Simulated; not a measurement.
I: single-point calculation

- system: I (4 atoms in the cell)
- method: DFT, PBE, dispersion d3bj, plane waves, PAW, no spin polarisation

The structure derives from an entry of the Crystallography Open Database.

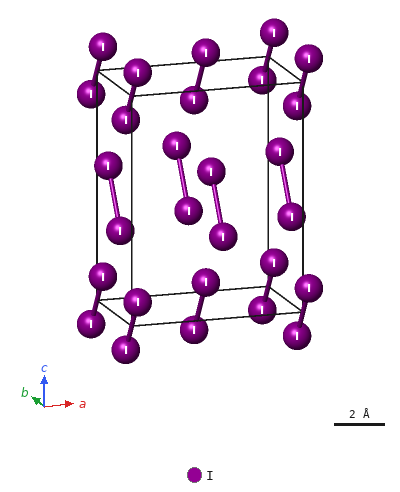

Fig. 1: The structure (ball-and-stick view of the cell 2 times as large as that of the calculation, set on its symmetry axes, seen slightly off an axis). Near neighbours in the crystal (not all of them lie inside the picture): I has 1 I at 2.82 Å.

**The input**
```yaml
crystal:
  lattice:
    - [3.6719207902, -2.2405305418, 0.0]
    - [3.6719207902, 2.2405305418, 0.0]
    - [0.0, 0.0, 9.6521328459]
  atoms:
    - { symbol: I, position: [0.8288638233, 0.1711361767, 0.8775738945] }
    - { symbol: I, position: [0.3288638233, 0.6711361767, 0.6224261055] }
    - { symbol: I, position: [0.1711361767, 0.8288638233, 0.1224261055] }
    - { symbol: I, position: [0.6711361767, 0.3288638233, 0.3775738945] }
basis:
  ecutwfc: 420
kpoints:
  mp_grid: { grid: [8, 8, 4] }
hamiltonian:
  xc: pbe
  dispersion: d3bj
scf:
  occupations: { method: gaussian, width: 0.02 }
  lower_state_search: "off"
output:
  forces: true
  eigenvalues: true
  stress: true
```

Command:
```bash
dft run input.yaml --threads 1 --pin off --max-ram 2560MiB --backend cpu --events-out ev --progress --plain --runs-dir out
```

**The program's output**
```
Engine: dft, x86_64-unknown-linux-gnu
Pseudopotentials: kind: paw
Pseudopotential: I, paw, valence charge 17, recommended cutoff 420 eV (normal), I.paw
Functional definition: PBE
  parameter kappa = 0.804
  parameter beta = 0.06672455060314922
  exchange = pbe_x(kappa = kappa, mu = beta*pi^2/3)
  correlation = pbe_c(beta = beta)
Crystal: 4 atoms, lattice volume = 158.817 Å³
Basis set: ecut = 420 eV, 3127 PW (Γ), exchange–correlation on 60×60×144 points (8 copies of the dense FFT grid, shifted against one another)
Bands: 41, of which v1, the nominal top of the filled ones, is band 34 counted from 1 (33 counted from 0)
Symmetry: 8 space group operations
Space group: Cmce (ITA 64), of the structure as read, at distance tolerance 5.4e-5 Å
k-points: 63 of 256
Non-local potential: I, projectors of the file, l = 0: 2, l = 1: 2, l = 2: 2, l = 3: 2
PAW form: soft (Blöchl's): semilocal exchange-correlation on the pseudo side does not see the compensation charge
PAW one-centre angular grid: I, 590 points (default); XC on 64 Gauss nodes
Initial density: superposition of atomic densities (neutral atoms: chi_scale 0, normalization atom), corrected by the library's trained network
Initial wavefunctions: pseudopotential atomic-orbital guess
Functional: x = pbe(κ = 0.804, μ = 0.2195149727645171), c = pbe(β = 0.06672455060314922)
SCF iter   1: F=—  HF=-30052.801582 eV  |F-HF|=—  |Δ(HF+E_count)|=         —  Δρ=1.20e-3  dr2=1.82e-3  ethr=1.77e-3  ⟨swp⟩=9.7  Hψ=12546  notcnv=0  defer=3
preconditioner: auto → Resta (q_TF=auto, 2.369 Å⁻¹)  ε∞=3.3  [insulator: Δε(μ)=0.842 eV  Ē_g=10.219 eV  σ=0.020 eV  W_gap=1.00  n_scr=36 (ndim 8)  ℏωp=15.6 eV  f_vac=0.031  D(μ)=0.00/eV (n_scr^D=0)  ε∞_Penn≈3.3]
SCF iter   2: F=—  HF=-30052.801622 eV  |F-HF|=—  |Δ(HF+E_count)|=   4.02e-5  Δρ=6.59e-4  dr2=6.06e-4  ethr=2.67e-6  ⟨swp⟩=3.0  Hψ=5831  notcnv=0  defer=115
SCF iter   3: F=—  HF=-30052.801794 eV  |F-HF|=—  |Δ(HF+E_count)|=   1.72e-4  Δρ=2.51e-4  dr2=7.64e-5  ethr=8.91e-7  ⟨swp⟩=2.0  Hψ=3311  notcnv=0  defer=56
automatic band count: iteration 3 solves 40 bands in place of 41: the levels show a gap, and the empty bands left out lie too high to hold charge; the band table lists the bands solved (type scf.n_extra_bands for more)
SCF iter   4: F=—  HF=-30052.801859 eV  |F-HF|=—  |Δ(HF+E_count)|=   6.51e-5  Δρ=6.04e-5  dr2=4.94e-6  ethr=1.12e-7  ⟨swp⟩=2.0  Hψ=3344  notcnv=0  defer=56
SCF iter   5: F=—  HF=-30052.801861 eV  |F-HF|=—  |Δ(HF+E_count)|=   2.52e-6  Δρ=2.61e-5  dr2=1.44e-6  ethr=7.27e-9  ⟨swp⟩=3.0  Hψ=4694  notcnv=0  defer=56
SCF iter   6: F=-30052.801862 eV  HF=-30052.801862 eV  |F-HF|=1.14e-8  |Δ(HF+E_count)|=   3.42e-7  Δρ=5.19e-6  dr2=5.09e-8  ethr=1.47e-10  ⟨swp⟩=8.8  Hψ=13037  notcnv=0
SCF 1 converged in 6 iterations: F = -30052.801862 eV  dr2 = 5.09e-8
  greatest PAW one-centre occupation: 0.999 electrons in one spin orbital (limit 2), on the I atom at site 3 (counted from 0), in its partial waves of l = 2
SCF converged after 6 iterations
Free energy (F): -30052.801862 eV
Harris-Foulkes:  -30052.801862 eV  (|F-HF|=1.14e-8)
Internal energy: -30052.801862 eV  (E = F + TS)
E sigma→0 (E₀):  -30052.801862 eV
Fermi energy:    6.230523 eV
--- Per-component energies (eV) ---
  E_band       = -1537.640160
  E_kinetic    = 754.266444
  E_local      = -7849.254169  (includes V_loc(G=0)·N_el)
  E_nonlocal   = -368.265707
  E_hartree    = 4046.359411
  E_xc         = -511.704912
  E_vxc        = -513.360854  (∫ρ·V_xc dr)
  E_paw        = -19257.881303  (= ΣΔE_a)
  E_vpaw       = -1653.730739  (= ΣTr[D̂ρ^β])
  E_aug_tail   = -0.000029  (compensation charges beyond the density's cutoff)
  E_ewald      = -6865.012564
  E_disp       = -1.309033  (pairwise vdW)
  E_smearing   = -0.000000  (= −TS)
  E_closure    = 0.000000  (closes the sum)
  Σ components = -30052.801862   (vs F -30052.801862, Δ=0.00e0)
--- Forces (eV/Å), atoms counted from 1 ---
  atom   1  I      0.00000000     0.00033277    -0.00064510
  atom   2  I      0.00000000     0.00033277     0.00064510
  atom   3  I      0.00000000    -0.00033277     0.00064510
  atom   4  I      0.00000000    -0.00033277    -0.00064510
  max |Σ_I F_I| component: 5.20e-18 eV/Å
--- Stress (GPa, compression-positive) ---
        0.009094       0.000000      -0.000000
        0.000000       0.010894       0.000000
       -0.000000       0.000000       0.015416
  P = ⅓ Tr σ = 0.0118 GPa (0.118 kbar)
--- Band table (eV; the first three rows and the last of 63) ---
  k-point 0: bands = ["-39.2130", "-39.2044", "-39.1472", "-39.1393", "-39.1332", "-39.1265", "-39.1153", "-39.1097", "-39.0443", "-39.0435", "-39.0267", "-39.0258", "-38.8076", "-38.8069", "-38.8063", "-38.8056", "-38.8030", "-38.8009", "-38.7995", "-38.7971", "-7.8718", "-7.0577", "-6.3346", "-4.9042", "1.1391", "2.7458", "4.0245", "4.1675", "4.3337", "4.4824", "4.8714", "4.9952", "5.4150", "5.7810", "6.9292", "7.7128", "10.6058", "11.0451", "11.4889", "12.6898"]
  k-point 1: bands = ["-39.2119", "-39.2058", "-39.1458", "-39.1402", "-39.1325", "-39.1279", "-39.1141", "-39.1103", "-39.0442", "-39.0436", "-39.0266", "-39.0260", "-38.8075", "-38.8070", "-38.8061", "-38.8057", "-38.8028", "-38.8015", "-38.7988", "-38.7973", "-7.8009", "-7.2855", "-6.0283", "-5.0798", "1.3507", "2.4604", "3.9980", "4.0125", "4.5235", "4.7162", "4.7863", "5.0145", "5.4973", "5.7438", "6.8815", "7.4588", "10.8481", "11.2069", "11.5724", "12.3152"]
  k-point 2: bands = ["-39.2090", "-39.2090", "-39.1427", "-39.1427", "-39.1306", "-39.1306", "-39.1119", "-39.1119", "-39.0439", "-39.0439", "-39.0263", "-39.0263", "-38.8073", "-38.8073", "-38.8059", "-38.8059", "-38.8023", "-38.8023", "-38.7980", "-38.7980", "-7.5948", "-7.5948", "-5.5153", "-5.5153", "1.8744", "1.8744", "3.9810", "3.9810", "4.6371", "4.6371", "4.9981", "4.9981", "5.6390", "5.6390", "7.0213", "7.0213", "11.4257", "11.4257", "11.5756", "11.5756"]
  k-point 62: bands = ["-39.2089", "-39.2089", "-39.1427", "-39.1427", "-39.1306", "-39.1306", "-39.1119", "-39.1119", "-39.0439", "-39.0439", "-39.0262", "-39.0262", "-38.8069", "-38.8069", "-38.8057", "-38.8057", "-38.8021", "-38.8021", "-38.7979", "-38.7979", "-7.2673", "-7.2673", "-5.3423", "-5.3423", "1.9044", "1.9044", "2.2644", "2.2644", "3.7522", "3.7522", "4.5472", "4.5472", "4.6420", "4.6420", "6.7893", "6.7893", "11.4878", "11.4878", "12.7160", "12.7160"]
```

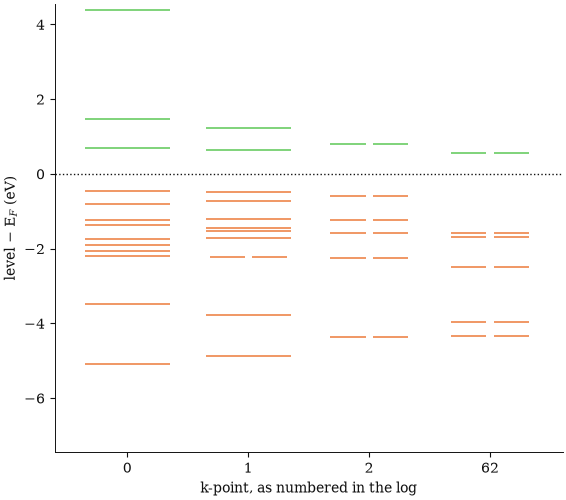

Fig. 2: Kohn–Sham levels near the Fermi level (dotted) at the few k-points that the log prints; levels within 0.02 eV of each other stand side by side. Among these points the highest filled and lowest empty levels are 1.01 eV apart; the gap on the full mesh, 0.84 eV, has an edge at a point that isn't printed.

**Results in brief**

| quantity | value |
| --- | --- |
| outcome | converged |
| space group (tolerance 0.01 Å) | Cmce (64) |
| electrons treated | 68 |
| free energy | −30052.8019 eV |
| Fermi energy | 6.231 eV |
| gap on the k-point mesh | 0.84 eV |
| pressure | 0.01 GPa |
| largest force (length of the vector) | 0.001 eV/Å |
| hardware | 1 thread of AMD EPYC (Zen 4), 10 GiB of memory available, shared host |
| wall time | 9.8 s |
| peak memory | 0.61 GiB |

Settings chosen away from the usual ones: scf.lower_state_search set to off.
